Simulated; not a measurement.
# SnAs: how the functional changes the phonons

SnAs, cubic, space group Fm3̄m (No. 225). Each set was computed at the lattice constants that its functional gives at zero pressure. Both runs share their settings: phonons by linear response on a 4 × 4 × 4 mesh of wavevectors (a plane-wave cutoff of 420 eV and 16 × 16 × 16 k-points).

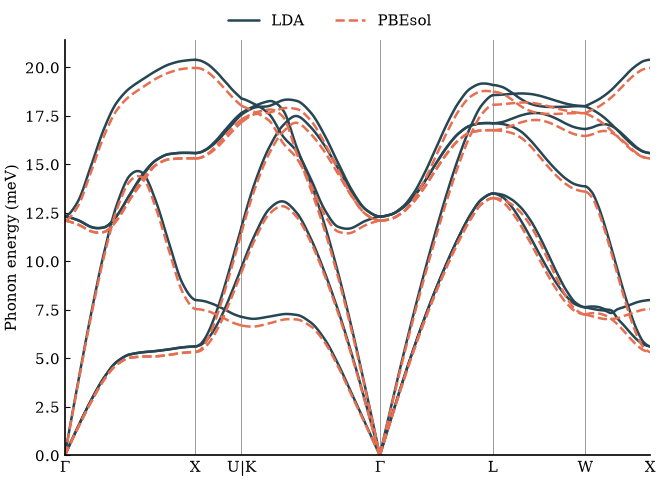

```
functional  lattice constants  highest frequency on the path
       LDA        a = 5.670 Å                       20.4 meV
    PBEsol        a = 5.713 Å                       20.0 meV
```

The larger the cell, the lower the top of the spectrum: from LDA to PBEsol the volume grows by 2.3 % and the highest frequency falls by 2.1 %. At X the lowest branch lies at 5.6 meV (LDA) and 5.3 meV (PBEsol).

Measured cost of the runs behind these results (DFPT phonons, SnAs, 2 atoms, k-mesh 16×16×16, cutoff 420 eV, q-mesh 4×4×4), on shared hosts:

| level | hardware | wall time |
| --- | --- | --- |
| LDA | 4 threads of Arm Neoverse V1 | 23 min |
| PBEsol | 4 threads of Intel Xeon Platinum 8488C (Sapphire Rapids) | 13 min |
